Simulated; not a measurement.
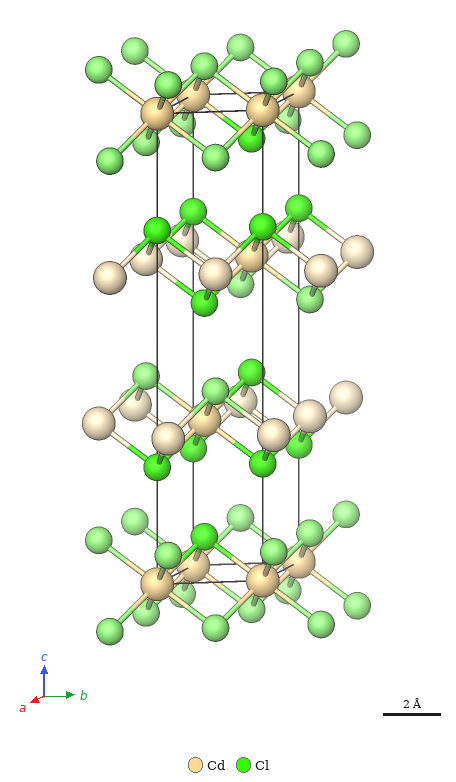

*The structure (ball-and-stick view of the cell 3 times as large as that of the calculation, set on its symmetry axes, seen slightly off an axis; neighbours outside the cell are drawn fainter).*

Near neighbours in the crystal (not all of them lie inside the picture): Cd has 6 Cl at 2.61 Å; Cl has 3 Cd at 2.61 Å.

## Single-point calculation of CdCl$_{2}$

- system: CdCl$_{2}$ (3 atoms in the cell)
- method: DFT, PBEsol, all-electron LAPW, scalar-relativistic; levels at fixed fractional wave vectors of a strained or displaced cell, no spin polarisation

The structure derives from an entry of the Crystallography Open Database. It belongs to a series of runs on one base structure; here: under 2 GPa.

**The input**
```yaml
crystal:
  lattice:
    - [1.88573851245, 1.08873163778, 5.60960813081]
    - [-1.88573851245, 1.08873163778, 5.60960813081]
    - [0.0, -2.17746327557, 5.60960813081]
  atoms:
    - { symbol: Cd, position: [0.0, 0.0, 0.0] }
    - { symbol: Cl, position: [0.248338507312, 0.248338507312, 0.248338507312] }
    - { symbol: Cl, position: [0.751661492688, 0.751661492688, 0.751661492688] }
kpoints:
  mp_grid: { grid: [6, 6, 6] }
scf:
  occupations: { method: fixed }
  convergence: { dr2_threshold: 1.0e-10 }
hamiltonian:
  xc: pbesol
  pseudopotentials: { kind: all_electron, lapw: { basis_error: 0.0005 } }
output:
  forces: true
  stress: true
  eigenstates:
    kpoints:
      - [0.0, 0.0, 0.0]
      - [0.5, 0.5, 0.5]
      - [0.0, 0.5, 0.5]
      - [0.5, 0.0, 0.5]
      - [0.5, 0.5, 0.0]
      - [-0.5, 0.0, 0.0]
      - [0.0, -0.5, 0.0]
      - [0.0, 0.0, -0.5]
  eigenvalues: true
```

Machine: 1 thread of Arm Neoverse V2, 24 GiB of memory available, shared host.

Command:
```bash
dft run input.yaml --threads 1 --pin off --max-ram 3072MiB --backend cpu --events-out ev --progress --plain --runs-dir out
```

**Output**
```
LAPW: plane waves up to 8.231 Å⁻¹, error target 5.0e-4 eV per atom; small_component_spin mean_spin; Cl in spheres of 1.159 Å, 15 of its electrons in bands, Dirac shells []; Cd in spheres of 1.446 Å, 20 of its electrons in bands, Dirac shells [] (how accurate: hamiltonian.pseudopotentials.lapw.basis_error, Limitations)
Engine: dft, aarch64-unknown-linux-gnu
Pseudopotentials: kind: all_electron
Pseudopotential: Cd, LAPW, valence charge 20, lapw/all_electron/scalar/gaussian/Cd, Koelling and Harmon's equation, gaussian nucleus
Pseudopotential: Cl, LAPW, valence charge 15, lapw/all_electron/scalar/gaussian/Cl, Koelling and Harmon's equation, gaussian nucleus
Functional definition: PBEsol
  exchange = pbesol_x
  correlation = pbesol_c
davidson cushion auto → on  (no smearing: the cushion is to keep the highest requested band from converging to the state above it; pin scf.eigensolver.cushion to override)
Crystal: 3 atoms, lattice volume = 69.101 Å³
Basis set: ecut = 258.1212925810122 eV, 645 PW (Γ), FFT grids on a1−a3, a2−a3, a3, exchange–correlation at level 2
Bands: 30, of which v1, the nominal top of the filled ones, is band 25 counted from 1 (24 counted from 0)
Symmetry: 12 space group operations
Space group: R-3m (ITA 166), of the structure as read, at distance tolerance 4.1e-5 Å
k-points: 32 of 216
Non-local potential: Cd, projectors of the file, none
Non-local potential: Cl, projectors of the file, none
Initial density: superposition of atomic densities (chi_scale 0.1, normalization cell, long waves kept (reshape's long-wave potential 0.23 eV rms))
Initial wavefunctions: plane waves of lowest kinetic energy (no species holds an atomic orbital)
Functional: x = pbesol(κ = 0.804, μ = 0.12345679012345678), c = pbesol(β = 0.046)
iter 1 solved again at ethr=2.69e-3 eV; its pass at ethr=1.00e-1 eV (dr2=1.34e0 eV) is discarded
SCF iter   1: F=—  HF=-177247.562074 eV  |F-HF|=—  |Δ(HF+E_count)|=         —  Δρ=2.96e-2  dr2=1.34e0  ethr=2.69e-3  ⟨swp⟩=2.1  Hψ=6445  notcnv=0
preconditioner: auto → Resta (q_TF=auto, 2.585 Å⁻¹)  ε∞=4.0  [insulator: Δε(μ)=3.927 eV  Ē_g=13.102 eV  n_scr=22 (ndim 8)  ℏωp=22.8 eV  f_vac=0.152  ε∞_Penn≈4.0]
SCF iter   2: F=—  HF=-177247.057399 eV  |F-HF|=—  |Δ(HF+E_count)|=   5.05e-1  Δρ=1.27e-2  dr2=2.22e-1  ethr=2.69e-3  ⟨swp⟩=3.0  Hψ=3039  notcnv=0
SCF iter   3: F=—  HF=-177247.012119 eV  |F-HF|=—  |Δ(HF+E_count)|=   4.53e-2  Δρ=6.82e-3  dr2=6.43e-2  ethr=4.44e-4  ⟨swp⟩=2.0  Hψ=2945  notcnv=0
iter 4 solved again at ethr=4.98e-6 eV; its pass at ethr=1.29e-4 eV (dr2=2.49e-3 eV) is discarded
SCF iter   4: F=—  HF=-177247.002479 eV  |F-HF|=—  |Δ(HF+E_count)|=         —  Δρ=1.65e-3  dr2=2.49e-3  ethr=4.98e-6  ⟨swp⟩=2.3  Hψ=5177  notcnv=0
the basis was enlarged: its passes take 475.9 KiB over the memory plan, 1 of 1 planned eigensolver slots
SCF iter   5: F=—  HF=-177247.000633 eV  |F-HF|=—  |Δ(HF+E_count)|=   1.85e-3  Δρ=5.34e-4  dr2=2.06e-4  ethr=4.98e-6  ⟨swp⟩=3.0  Hψ=3037  notcnv=0
SCF iter   6: F=—  HF=-177247.000824 eV  |F-HF|=—  |Δ(HF+E_count)|=   1.91e-4  Δρ=1.26e-4  dr2=1.77e-5  ethr=4.11e-7  ⟨swp⟩=3.2  Hψ=3163  notcnv=0
SCF iter   7: F=—  HF=-177247.000830 eV  |F-HF|=—  |Δ(HF+E_count)|=   6.24e-6  Δρ=3.64e-5  dr2=1.90e-6  ethr=3.54e-8  ⟨swp⟩=3.0  Hψ=3110  notcnv=0
SCF iter   8: F=—  HF=-177247.000831 eV  |F-HF|=—  |Δ(HF+E_count)|=   1.05e-6  Δρ=9.35e-6  dr2=9.51e-8  ethr=3.80e-9  ⟨swp⟩=3.4  Hψ=3298  notcnv=0
SCF iter   9: F=—  HF=-177247.000832 eV  |F-HF|=—  |Δ(HF+E_count)|=   1.31e-7  Δρ=2.80e-6  dr2=1.10e-8  ethr=1.90e-10  ⟨swp⟩=3.9  Hψ=3321  notcnv=0
SCF iter  10: F=—  HF=-177247.000832 eV  |F-HF|=—  |Δ(HF+E_count)|=   2.10e-8  Δρ=9.12e-7  dr2=1.13e-9  ethr=2.20e-11  ⟨swp⟩=3.9  Hψ=3393  notcnv=0  defer=1
SCF iter  11: F=—  HF=-177247.000832 eV  |F-HF|=—  |Δ(HF+E_count)|=   3.29e-9  Δρ=2.99e-7  dr2=1.04e-10  ethr=5.61e-12 (applied; sched 2.27e-12)  ⟨swp⟩=3.8  Hψ=3278  notcnv=0  defer=1
SCF iter  12: F=-177247.000832 eV  HF=-177247.000832 eV  |F-HF|=5.82e-11  |Δ(HF+E_count)|=  2.62e-10  Δρ=8.98e-8  dr2=8.93e-12  ethr=5.24e-12 (applied; sched 1.00e-12)  ⟨swp⟩=3.3  Hψ=3096  notcnv=0
SCF 1 converged in 12 iterations: F = -177247.000832 eV  dr2 = 8.93e-12
```

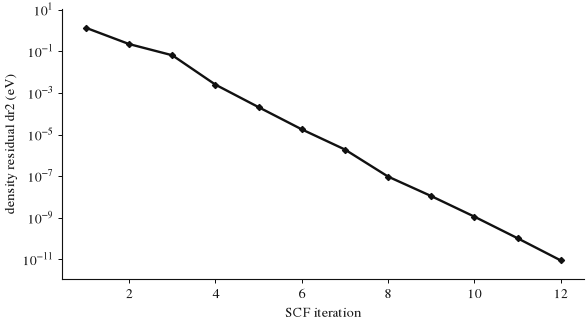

*Convergence of the self-consistent field: density residual dr2 against the SCF iteration.*

The residual falls at every step.

```
NSCF: frozen V_eff on 8 k-points
SCF converged after 12 iterations
Free energy (F): -177247.000832 eV
Harris-Foulkes:  -177247.000832 eV  (|F-HF|=5.82e-11)
Internal energy: -177247.000832 eV  (E = F + TS)
E sigma→0 (E₀):  -177247.000832 eV
Fermi energy:    5.662129 eV
--- Per-component energies (eV) ---
  E_band       = -3596.274322
  E_kinetic    = 184598.292465
  E_xc         = -5635.500621
  E_electrostatic = -356209.792676  (all electrons and nuclei)
  E_smearing   = -0.000000  (= −TS)
  E_closure    = 0.000000  (closes the sum)
  E_atoms      = -177238.636511  (free atoms, spherical and without spin; not in F)
  Σ components = -177247.000832   (vs F -177247.000832, Δ=0.00e0)
  Basis errors (estimates in eV, not in F): energy 2.7e-4 per atom: plane waves 2.5e-4 (1.4e-4 summed), levels above the bands 0.0e0, relativity 7.4e-9, radial functions 1.8e-5, core shells 1.6e-7; eigenvalues (radial functions only) 8.0e-7; not estimated: angular momenta, meshes, grids; target (lapw.basis_error) 5.0e-4; muffin-tin radii Cl 1.159 Å, Cd 1.446 Å
--- Forces (eV/Å), atoms counted from 1 ---
  atom   1  Cd    -0.00000000     0.00000000    -0.00000000
  atom   2  Cl    -0.00000000     0.00000000    -0.00204736
  atom   3  Cl     0.00000000    -0.00000000     0.00204736
  max |Σ_I F_I| component: 2.31e-18 eV/Å
--- Stress (GPa, compression-positive) ---
        2.013872       0.000000       0.000000
        0.000000       2.013872      -0.000000
        0.000000      -0.000000       2.016980
  P = ⅓ Tr σ = 2.0149 GPa (20.149 kbar)
--- Band table (eV; the first three rows and the last of 32) ---
  k-point 0: bands = ["-238.3182", "-238.3182", "-177.5354", "-177.5354", "-177.5354", "-177.5354", "-177.5136", "-177.5135", "-94.4703", "-55.5882", "-55.5882", "-55.5882", "-8.4661", "-7.5504", "-1.0611", "-1.0611", "-0.9127", "-0.5618", "-0.5618", "2.2566", "4.8942", "4.8942", "5.3634", "5.3634", "5.3999", "9.0888", "11.5307", "14.5204", "14.5204", "17.1554"]
  k-point 1: bands = ["-238.3182", "-238.3182", "-177.5354", "-177.5354", "-177.5354", "-177.5354", "-177.5136", "-177.5135", "-94.4703", "-55.5887", "-55.5883", "-55.5881", "-8.3228", "-7.5681", "-1.0047", "-0.9735", "-0.8053", "-0.5934", "-0.5635", "2.3295", "4.0879", "4.6241", "4.7022", "5.2841", "5.4458", "10.0064", "12.3991", "13.6443", "14.9754", "16.2820"]
  k-point 2: bands = ["-238.3182", "-238.3182", "-177.5354", "-177.5354", "-177.5354", "-177.5354", "-177.5135", "-177.5135", "-94.4703", "-55.5897", "-55.5886", "-55.5880", "-8.0026", "-7.6113", "-0.9450", "-0.8787", "-0.6542", "-0.5275", "-0.4941", "2.3523", "3.1467", "3.7337", "4.2621", "5.1289", "5.1980", "10.7658", "12.8181", "14.4780", "15.6009", "15.6029"]
  k-point 31: bands = ["-238.3182", "-238.3182", "-177.5354", "-177.5354", "-177.5354", "-177.5354", "-177.5135", "-177.5135", "-94.4703", "-55.5882", "-55.5882", "-55.5882", "-8.2024", "-7.8788", "-1.0545", "-1.0545", "-0.8066", "-0.5611", "-0.5611", "3.0027", "3.9398", "4.6990", "4.6990", "5.5427", "5.5427", "10.4363", "11.7417", "14.9510", "14.9510", "16.4508"]
```

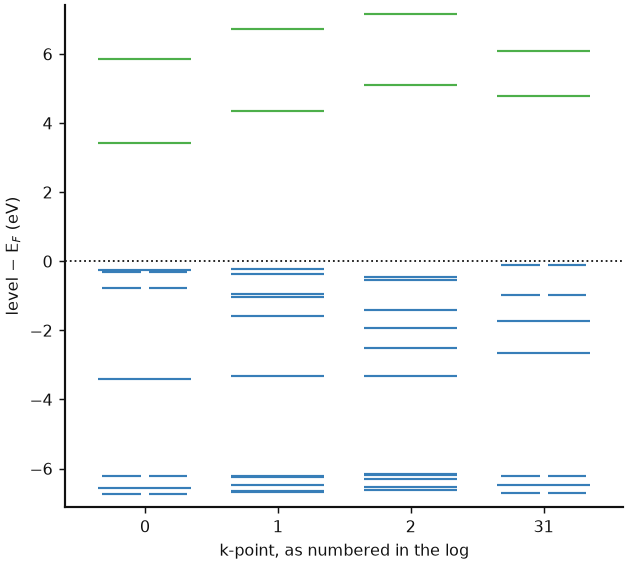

*Kohn–Sham levels near the Fermi level (dotted) at the few k-points that the log prints; levels within 0.02 eV of each other stand side by side.*

Among these points the highest filled and lowest empty levels are 3.55 eV apart; the gap on the full mesh, 3.43 eV, has an edge at a point that isn't printed.

**Key numbers**

```json
{"quantity": "outcome", "value": "converged"}
{"quantity": "space group (tolerance 0.01 Å)", "value": "R-3m (166)"}
{"quantity": "electrons in bands (core shells apart)", "value": "50"}
{"quantity": "free energy", "value": "−177247.0008 eV"}
{"quantity": "Fermi energy", "value": "5.662 eV"}
{"quantity": "gap on the k-point mesh", "value": "3.43 eV"}
{"quantity": "pressure", "value": "2.01 GPa"}
{"quantity": "largest force (length of the vector)", "value": "0.002 eV/Å"}
{"quantity": "wall time", "value": "19 s"}
{"quantity": "peak memory", "value": "0.37 GiB"}
```
